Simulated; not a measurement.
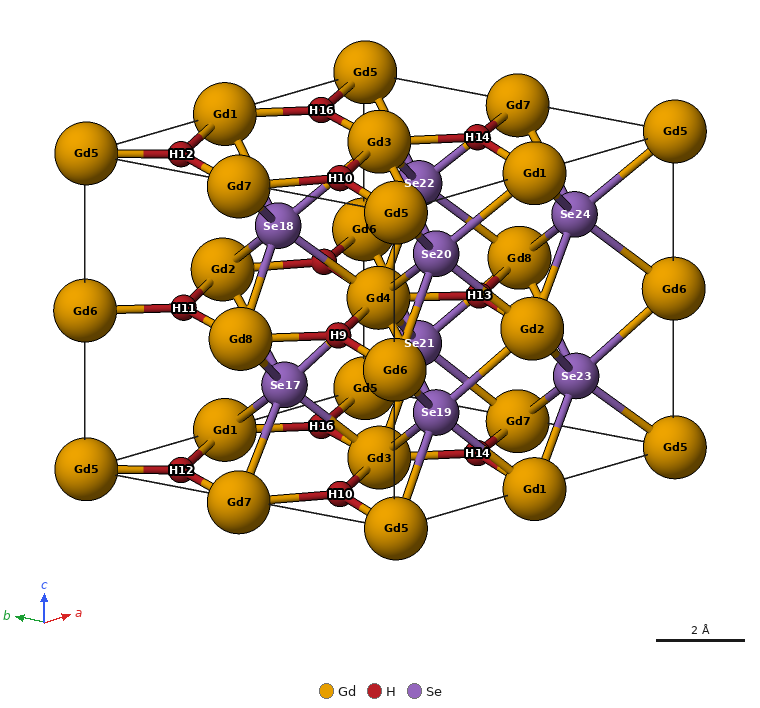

*The starting structure (ball-and-stick view of the cell of the calculation, seen at an oblique angle; atoms are numbered from 1 in the order of the input). An atom can appear more than once, as a periodic image.*

## Run report: GdHSe, geometry relaxation (part 1 of 3)

The run: geometry relaxation of GdHSe (P1, 24 atoms in the cell). Method and program: DFT PBE+U, scalar-relativistic, plane waves, PAW, Ueff = 6 eV on Gd f, spin-polarised.

The structure derives from a Materials Project entry. It belongs to a series of runs on one base structure; here: the perfect supercell shaken and relaxed. Figures and captions count atoms from 1; the log counts them from 0 in places.

Input
```yaml
crystal:
  lattice:
    - [3.8970442361, 6.7498786163, 0.0]
    - [3.8970442361, -6.7498786163, 0.0]
    - [0.0, 0.0, -7.9226692868]
  atoms:
    - { symbol: Gd, position: [0.4961157229, -0.0054650198, -0.0020426829], spin: 7.54 }
    - { symbol: Gd, position: [0.4949941848, 0.0008204856, 0.5050465948], spin: 7.54 }
    - { symbol: Gd, position: [0.5058998715, 0.5046332874, -0.0002502616], spin: 7.54 }
    - { symbol: Gd, position: [0.4976159605, 0.4998422314, 0.5085086785], spin: 7.54 }
    - { symbol: Gd, position: [-0.0014202736, -0.0061002825, 0.0012591272], spin: 7.54 }
    - { symbol: Gd, position: [0.0072188008, 0.005506784, 0.499406665], spin: 7.54 }
    - { symbol: Gd, position: [-0.0090504957, 0.4947229183, -0.0078699006], spin: 7.54 }
    - { symbol: Gd, position: [0.01430812, 0.5099195491, 0.5006013747], spin: 7.54 }
    - { symbol: H, position: [0.167200555, 0.332328224, 0.5058402462] }
    - { symbol: H, position: [0.1733904398, 0.3319862734, 1.0021810723] }
    - { symbol: H, position: [0.171807793, 0.8357177493, 0.4980128196] }
    - { symbol: H, position: [0.1565834228, 0.8301550529, 0.9889564446] }
    - { symbol: H, position: [0.6684135165, 0.3285731151, 0.5042458677] }
    - { symbol: H, position: [0.6706864556, 0.3360991019, 1.0032010972] }
    - { symbol: H, position: [0.6694922195, 0.8304607981, 0.5163148872] }
    - { symbol: H, position: [0.6644701664, 0.8348308344, 0.9973913332] }
    - { symbol: Se, position: [0.3448793351, 0.665771089, 0.2411996777] }
    - { symbol: Se, position: [0.3293508547, 0.6723457012, 0.7479424375] }
    - { symbol: Se, position: [0.3334842982, 0.1659665134, 0.2501563483] }
    - { symbol: Se, position: [0.3365288098, 0.1686102379, 0.7517161448] }
    - { symbol: Se, position: [0.8282388474, 0.6674574744, 0.2478552832] }
    - { symbol: Se, position: [0.8400778472, 0.6771478481, 0.7496236111] }
    - { symbol: Se, position: [0.8339553715, 0.1646697644, 0.2375269347] }
    - { symbol: Se, position: [0.83966505, 0.1747751504, 0.7457437265] }
basis:
  ecutwfc: 420
  xc_grid: 2
kpoints:
  mp_grid: { grid: [2, 2, 2], shift: [0.0, 0.0, 0.0] }
hamiltonian:
  xc: pbe
  hubbard: { sites: [{ species: Gd, l: f, u_eff: 6.0 }] }
scf:
  occupations: { method: gaussian, width: 0.02 }
  lower_state_search: "off"
output:
  forces: true
  stress: false
  eigenvalues: true
  populations: true
magnetization:
  spin_polarized: true
relax:
  adjacent_minimum: "off"
  f_tol: 0.03
  max_steps: 25
```

Hardware: 8 threads of Arm Neoverse V2, 24 GiB of memory available, shared host.

Command:
```bash
dft run input.yaml --threads 8 --pin off --max-ram 14336MiB --backend cpu --events-out ev --progress --plain --runs-dir out
```

Log
```
Gd: projections on atomic orbitals take those of the free atom [Kr 4d10] 4f7 5s2 5p6 5d1 6s2, of charge +0.00 (hamiltonian.pseudopotentials.projection_atoms); the dataset's partial waves leave at most 2.5e-4 of an orbital's norm unspanned inside its sphere
H: projections on atomic orbitals take those of the free atom 1s1, of charge +0.00 (hamiltonian.pseudopotentials.projection_atoms); the dataset's partial waves leave at most 1.2e-11 of an orbital's norm unspanned inside its sphere
Se: projections on atomic orbitals take those of the free atom [Ar] 3d10 4s2 4p4, of charge +0.00 (hamiltonian.pseudopotentials.projection_atoms); the dataset's partial waves leave at most 2.3e-6 of an orbital's norm unspanned inside its sphere
Engine: dft, aarch64-unknown-linux-gnu
Pseudopotentials: kind: paw
Pseudopotential: Gd, paw, valence charge 18, recommended cutoff 420 eV (normal), Gd.paw
Pseudopotential: H, paw, valence charge 1, recommended cutoff 420 eV (normal), H.paw
Pseudopotential: Se, paw, valence charge 16, recommended cutoff 420 eV (normal), Se.paw
Functional definition: PBE
  parameter kappa = 0.804
  parameter beta = 0.06672455060314922
  exchange = pbe_x(kappa = kappa, mu = beta*pi^2/3)
  correlation = pbe_c(beta = beta)
Crystal: 24 atoms, lattice volume = 416.805 Å³
Basis set: ecut = 420 eV, 8181 PW (Γ), exchange–correlation on 108×108×108 points (8 copies of the dense FFT grid, shifted against one another)
Bands: 205, of which v1, the nominal top of the filled ones, is band 140 counted from 1 (139 counted from 0)
Symmetry: 1 space group operations
Space group: P1 (ITA 1), of the structure as read, at distance tolerance 7.5e-5 Å
Magnetic group: BNS 1.1 (UNI 1), of the structure as read, at distance tolerance 7.5e-5 Å
k-points: 8
Non-local potential: Gd, projectors of the file, l = 0: 3, l = 1: 2, l = 2: 2, l = 3: 3
Non-local potential: H, projectors of the file, l = 0: 2, l = 1: 1
Non-local potential: Se, projectors of the file, l = 0: 2, l = 1: 2, l = 2: 3, l = 3: 1
PAW form: soft (Blöchl's): semilocal exchange-correlation on the pseudo side does not see the compensation charge
PAW one-centre angular grid: Gd, 590 points (default); XC on 64 Gauss nodes
PAW one-centre angular grid: H, 110 points (default); XC on 64 Gauss nodes
PAW one-centre angular grid: Se, 590 points (default); XC on 64 Gauss nodes
Initial density: superposition of atomic densities (chi_scale 0.1, normalization cell, long waves kept (reshape's long-wave potential 0.01 eV rms))
Starting moments: Σ|m| = 60.32 μB on 8 of 24 sites
Initial wavefunctions: pseudopotential atomic-orbital guess
Functional: x = pbe(κ = 0.804, μ = 0.2195149727645171), c = pbe(β = 0.06672455060314922)
SCF iter   1: F=—  HF=-118559.533205 eV  |F-HF|=—  |Δ(HF+E_count)|=         —  Δρ=2.11e-1 (↑1.95e-1 ↓2.11e-1)  dr2=5.09e1  dr2_m=1.51e2  M=56.467 μB ∫|m|=60.546 μB  β_m=1.00  ethr=3.10e-3  ⟨swp⟩=5.6  Hψ=10894  notcnv=0
preconditioner: auto → Resta (q_TF=auto, 2.553 Å⁻¹)  ε∞=4.6  [insulator: Δε(μ)=0.034 eV  Ē_g=12.952 eV  σ=0.020 eV  W_gap=0.77  n_scr=108 (ndim 8)  ℏωp=24.7 eV  f_vac=0.000  D(μ)=4.11/eV (n_scr^D=20)  ε∞_Penn≈4.6]
spin=Collinear: Resta preconditioning applied to the charge; magnetization (m = ρ↑ − ρ↓) channel mixes plain (no charge-response kernel on spin).
SCF iter   2: F=—  HF=-118526.321267 eV  |F-HF|=—  |Δ(HF+E_count)|=    3.32e1  Δρ=3.62e-2 (↑2.74e-2 ↓3.62e-2)  dr2=1.82e1  dr2_m=1.09e0  M=56.000 μB ∫|m|=58.687 μB  β_m=1.00  ethr=3.10e-3  ⟨swp⟩=3.0  Hψ=6604  notcnv=0  defer=487
SCF iter   3: F=—  HF=-118543.566912 eV  |F-HF|=—  |Δ(HF+E_count)|=    1.72e1  Δρ=1.00e-2 (↑1.00e-2 ↓8.97e-3)  dr2=1.23e0  dr2_m=1.29e-2  M=56.000 μB ∫|m|=57.795 μB  β_m=1.00  ethr=3.10e-3  ⟨swp⟩=3.1  Hψ=5863  notcnv=0  defer=488
SCF iter   4: F=—  HF=-118557.480885 eV  |F-HF|=—  |Δ(HF+E_count)|=    1.39e1  Δρ=5.78e-3 (↑5.78e-3 ↓5.39e-3)  dr2=3.08e-1  dr2_m=9.23e-3  M=56.000 μB ∫|m|=57.544 μB  β_m=0.30  ethr=4.39e-4  ⟨swp⟩=3.2  Hψ=7111  notcnv=0  defer=486
SCF iter   5: F=—  HF=-118564.065349 eV  |F-HF|=—  |Δ(HF+E_count)|=    6.58e0  Δρ=3.15e-3 (↑3.15e-3 ↓2.49e-3)  dr2=3.77e-2  dr2_m=1.77e-2  M=56.000 μB ∫|m|=57.543 μB  β_m=0.30  ethr=1.10e-4  ⟨swp⟩=4.5  Hψ=6847  notcnv=0  defer=486
SCF iter   6: F=—  HF=-118567.119226 eV  |F-HF|=—  |Δ(HF+E_count)|=    3.05e0  Δρ=2.34e-3 (↑1.82e-3 ↓2.34e-3)  dr2=6.64e-3  dr2_m=1.46e-2  M=56.000 μB ∫|m|=57.530 μB  β_m=0.30  ethr=1.35e-5  ⟨swp⟩=3.5  Hψ=6278  notcnv=0  defer=483
SCF iter   7: F=—  HF=-118568.643216 eV  |F-HF|=—  |Δ(HF+E_count)|=    1.52e0  Δρ=2.13e-3 (↑1.56e-3 ↓2.13e-3)  dr2=4.39e-3  dr2_m=1.22e-2  M=56.000 μB ∫|m|=57.517 μB  β_m=0.30  ethr=2.37e-6  ⟨swp⟩=2.8  Hψ=6754  notcnv=0  defer=483
SCF iter   8: F=—  HF=-118569.391101 eV  |F-HF|=—  |Δ(HF+E_count)|=   7.48e-1  Δρ=1.88e-3 (↑1.88e-3 ↓1.54e-3)  dr2=7.42e-4  dr2_m=1.11e-2  M=56.000 μB ∫|m|=57.505 μB  β_m=0.30  ethr=1.57e-6  ⟨swp⟩=3.6  Hψ=6662  notcnv=0  defer=483
SCF iter   9: F=—  HF=-118569.762086 eV  |F-HF|=—  |Δ(HF+E_count)|=   3.71e-1  Δρ=1.37e-3 (↑1.37e-3 ↓1.37e-3)  dr2=8.04e-5  dr2_m=7.16e-3  M=56.000 μB ∫|m|=57.502 μB  β_m=0.30  ethr=2.65e-7  ⟨swp⟩=2.8  Hψ=5604  notcnv=0  defer=481
SCF iter  10: F=—  HF=-118569.948948 eV  |F-HF|=—  |Δ(HF+E_count)|=   1.87e-1  Δρ=1.13e-3 (↑1.12e-3 ↓1.13e-3)  dr2=1.85e-5  dr2_m=4.82e-3  M=56.000 μB ∫|m|=57.499 μB  β_m=0.30  ethr=8.04e-9  ⟨swp⟩=13.4  Hψ=21106  notcnv=0
Mixer restart at iter 10: flushing history
spin-set hold released at iteration 10 (site moments contracting): the magnetisation degrees of freedom join the quasi-Newton model from the next iteration; the mixer history was flushed
SCF iter  11: F=—  HF=-118570.042331 eV  |F-HF|=—  |Δ(HF+E_count)|=   9.34e-2  Δρ=9.15e-4 (↑9.06e-4 ↓9.15e-4)  dr2=1.62e-5  dr2_m=3.16e-3  M=56.000 μB ∫|m|=57.498 μB  β_m=0.65  ethr=6.60e-9  ⟨swp⟩=8.1  Hψ=15849  notcnv=0
SCF iter  12: F=—  HF=-118570.136905 eV  |F-HF|=—  |Δ(HF+E_count)|=   9.46e-2  Δρ=2.81e-4 (↑2.81e-4 ↓1.32e-4)  dr2=8.01e-5  dr2_m=1.60e-4  M=56.000 μB ∫|m|=57.498 μB  β_m=0.74  ethr=5.77e-9  ⟨swp⟩=10.0  Hψ=17728  notcnv=0
SCF iter  13: F=—  HF=-118570.136932 eV  |F-HF|=—  |Δ(HF+E_count)|=   2.71e-5  Δρ=6.06e-5 (↑3.69e-5 ↓6.06e-5)  dr2=2.45e-6  dr2_m=8.76e-6  M=56.000 μB ∫|m|=57.501 μB  β_m=0.77  ethr=5.77e-9  ⟨swp⟩=5.1  Hψ=15056  notcnv=0
SCF iter  14: F=-118570.136922 eV  HF=-118570.136933 eV  |F-HF|=1.03e-5  |Δ(HF+E_count)|=   3.66e-8  Δρ=3.94e-5 (↑3.94e-5 ↓8.44e-6)  dr2=4.74e-6  dr2_m=1.82e-6  M=56.000 μB ∫|m|=57.501 μB  ethr=8.76e-10  ⟨swp⟩=6.9  Hψ=13131  notcnv=0
SCF 1 converged in 14 iterations: F = -118570.136922 eV  dr2 = 4.74e-6
  greatest PAW one-centre occupation: 1.000 electrons in one spin orbital (limit 2), on the Se atom at site 17 (counted from 0), in its partial waves of l = 2
relax step   1: F+E_penalty+E_count = -118570.13692225 eV  Δ(F+E_penalty+E_count) = +0.000e0 eV  max|allowed force component| = 8.524e-1 eV/Å  Δτ_max = 0.0000 Å  (14 SCF iters, dr2 threshold 2.25e-5 eV, accepted)
Initial density: handed on by an earlier stage of this run
Starting moments: Σ|m| = 60.32 μB on 8 of 24 sites; this step starts from the density that it was given
Initial wavefunctions: those handed on with the density
iter 1 solved again at ethr=5.98e-4 eV; its pass at ethr=3.10e-3 eV (dr2=1.68e0 eV) is discarded
SCF iter   1: F=—  HF=-118561.172601 eV  |F-HF|=—  |Δ(HF+E_count)|=         —  Δρ=8.51e-2 (↑7.16e-2 ↓8.51e-2)  dr2=1.67e0  dr2_m=2.32e1  M=56.000 μB ∫|m|=57.600 μB  β_m=0.30  ethr=5.98e-4  ⟨swp⟩=1.0  Hψ=13806  notcnv=0  defer=433
preconditioner: auto → Resta (q_TF=auto, 2.553 Å⁻¹)  ε∞=4.2  [insulator: Δε(μ)=1.090 eV  Ē_g=13.886 eV  σ=0.020 eV  W_gap=1.00  n_scr=108 (ndim 8)  ℏωp=24.7 eV  f_vac=0.002  D(μ)=0.00/eV (n_scr^D=0)  ε∞_Penn≈4.2]
spin=Collinear: Resta preconditioning applied to the charge; magnetization (m = ρ↑ − ρ↓) channel mixes plain (no charge-response kernel on spin).
SCF iter   2: F=—  HF=-118565.420986 eV  |F-HF|=—  |Δ(HF+E_count)|=    4.25e0  Δρ=6.17e-2 (↑5.20e-2 ↓6.17e-2)  dr2=6.91e-1  dr2_m=1.22e1  M=56.000 μB ∫|m|=57.567 μB  β_m=0.65  ethr=5.98e-4  ⟨swp⟩=3.6  Hψ=5436  notcnv=0  defer=434
SCF iter   3: F=—  HF=-118570.108042 eV  |F-HF|=—  |Δ(HF+E_count)|=    4.69e0  Δρ=1.74e-3 (↑1.74e-3 ↓1.02e-3)  dr2=1.46e-2  dr2_m=4.33e-3  M=56.000 μB ∫|m|=57.509 μB  β_m=0.68  ethr=2.47e-4  ⟨swp⟩=4.6  Hψ=7258  notcnv=0  defer=445
SCF iter   4: F=—  HF=-118570.101399 eV  |F-HF|=—  |Δ(HF+E_count)|=   6.64e-3  Δρ=7.08e-4 (↑7.08e-4 ↓4.53e-4)  dr2=3.04e-3  dr2_m=5.46e-4  M=56.000 μB ∫|m|=57.512 μB  β_m=0.66  ethr=5.21e-6  ⟨swp⟩=4.1  Hψ=7746  notcnv=0  defer=484
SCF iter   5: F=—  HF=-118570.099333 eV  |F-HF|=—  |Δ(HF+E_count)|=   2.07e-3  Δρ=1.88e-4 (↑1.66e-4 ↓1.88e-4)  dr2=2.04e-4  dr2_m=6.34e-5  M=56.000 μB ∫|m|=57.510 μB  β_m=0.74  ethr=1.08e-6  ⟨swp⟩=3.5  Hψ=5401  notcnv=0  defer=484
SCF iter   6: F=-118570.099316 eV  HF=-118570.099326 eV  |F-HF|=9.81e-6  |Δ(HF+E_count)|=   7.15e-6  Δρ=5.24e-5 (↑4.01e-5 ↓5.24e-5)  dr2=1.84e-5  dr2_m=3.45e-6  M=56.000 μB ∫|m|=57.510 μB  ethr=1.62e-8  ⟨swp⟩=11.2  Hψ=18176  notcnv=0
SCF 2 converged in 6 iterations: F = -118570.099316 eV  dr2 = 1.84e-5
  greatest PAW one-centre occupation: 1.000 electrons in one spin orbital (limit 2), on the Se atom at site 22 (counted from 0), in its partial waves of l = 2
relax step   2: F+E_penalty+E_count = -118570.09931631 eV  Δ(F+E_penalty+E_count) = +3.761e-2 eV  max|allowed force component| = 1.298e0 eV/Å  Δτ_max = 0.1949 Å  (6 SCF iters, dr2 threshold 4.54e-5 eV, rejected (line search))
SCF iter   1: F=—  HF=-118567.399155 eV  |F-HF|=—  |Δ(HF+E_count)|=         —  Δρ=5.20e-2 (↑4.36e-2 ↓5.20e-2)  dr2=5.33e-1  dr2_m=8.67e0  M=56.000 μB ∫|m|=57.520 μB  β_m=0.30  ethr=1.70e-3  ⟨swp⟩=4.1  Hψ=7653  notcnv=0  defer=438
preconditioner: auto → Resta (q_TF=auto, 2.553 Å⁻¹)  ε∞=4.2  [insulator: Δε(μ)=1.208 eV  Ē_g=13.895 eV  σ=0.020 eV  W_gap=1.00  n_scr=108 (ndim 8)  ℏωp=24.7 eV  f_vac=0.002  D(μ)=0.00/eV (n_scr^D=0)  ε∞_Penn≈4.2]
spin=Collinear: Resta preconditioning applied to the charge; magnetization (m = ρ↑ − ρ↓) channel mixes plain (no charge-response kernel on spin).
SCF iter   2: F=—  HF=-118568.821588 eV  |F-HF|=—  |Δ(HF+E_count)|=    1.42e0  Δρ=3.76e-2 (↑3.16e-2 ↓3.76e-2)  dr2=2.17e-1  dr2_m=4.55e0  M=56.000 μB ∫|m|=57.514 μB  β_m=0.65  ethr=1.90e-4  ⟨swp⟩=2.4  Hψ=5984  notcnv=0  defer=471
SCF iter   3: F=—  HF=-118570.478110 eV  |F-HF|=—  |Δ(HF+E_count)|=    1.66e0  Δρ=9.37e-4 (↑9.37e-4 ↓6.36e-4)  dr2=2.64e-3  dr2_m=1.76e-3  M=56.000 μB ∫|m|=57.497 μB  β_m=0.74  ethr=7.76e-5  ⟨swp⟩=3.3  Hψ=5937  notcnv=0  defer=471
SCF iter   4: F=—  HF=-118570.477874 eV  |F-HF|=—  |Δ(HF+E_count)|=   2.37e-4  Δρ=3.37e-4 (↑3.37e-4 ↓2.27e-4)  dr2=9.07e-4  dr2_m=1.10e-4  M=56.000 μB ∫|m|=57.499 μB  β_m=0.69  ethr=9.44e-7  ⟨swp⟩=3.5  Hψ=6813  notcnv=0  defer=471
SCF iter   5: F=—  HF=-118570.477134 eV  |F-HF|=—  |Δ(HF+E_count)|=   7.40e-4  Δρ=8.63e-5 (↑8.11e-5 ↓8.63e-5)  dr2=3.73e-5  dr2_m=1.36e-5  M=56.000 μB ∫|m|=57.497 μB  β_m=0.70  ethr=3.24e-7  ⟨swp⟩=2.8  Hψ=5986  notcnv=0  defer=471
SCF iter   6: F=—  HF=-118570.477609 eV  |F-HF|=—  |Δ(HF+E_count)|=   4.75e-4  Δρ=2.45e-5 (↑1.81e-5 ↓2.45e-5)  dr2=3.30e-6  dr2_m=8.37e-7  M=56.000 μB ∫|m|=57.498 μB  β_m=0.76  ethr=1.33e-8  ⟨swp⟩=2.0  Hψ=5480  notcnv=0  defer=471
SCF iter   7: F=—  HF=-118570.477611 eV  |F-HF|=—  |Δ(HF+E_count)|=   1.69e-6  Δρ=8.08e-6 (↑6.15e-6 ↓8.08e-6)  dr2=7.27e-7  dr2_m=6.70e-8  M=56.000 μB ∫|m|=57.498 μB  β_m=0.74  ethr=1.18e-9  ⟨swp⟩=2.1  Hψ=5051  notcnv=0  defer=471
SCF iter   8: F=—  HF=-118570.477611 eV  |F-HF|=—  |Δ(HF+E_count)|=   1.55e-7  Δρ=2.52e-6 (↑2.38e-6 ↓2.52e-6)  dr2=1.19e-7  dr2_m=4.32e-9  M=56.000 μB ∫|m|=57.498 μB  β_m=0.86  ethr=2.60e-10  ⟨swp⟩=2.1  Hψ=5051  notcnv=0  defer=471
SCF iter   9: F=-118570.477611 eV  HF=-118570.477611 eV  |F-HF|=1.39e-8  |Δ(HF+E_count)|=   7.16e-8  Δρ=8.83e-7 (↑8.83e-7 ↓7.36e-7)  dr2=2.11e-8  dr2_m=2.72e-10  M=56.000 μB ∫|m|=57.498 μB  ethr=3.57e-11  ⟨swp⟩=11.6  Hψ=14699  notcnv=0
SCF 3 converged in 9 iterations: F = -118570.477611 eV  dr2 = 2.11e-8
  greatest PAW one-centre occupation: 1.000 electrons in one spin orbital (limit 2), on the Se atom at site 23 (counted from 0), in its partial waves of l = 2
relax step   3: F+E_penalty+E_count = -118570.47761105 eV  Δ(F+E_penalty+E_count) = -3.407e-1 eV  max|allowed force component| = 1.194e-1 eV/Å  Δτ_max = 0.0954 Å  (9 SCF iters, accepted)
```

Cost: the PBE+U relaxation behind this (24 atoms in its input) took 72 s of wall time on 8 threads of Arm Neoverse V2. The machine was shared with other jobs. The program was a development build.
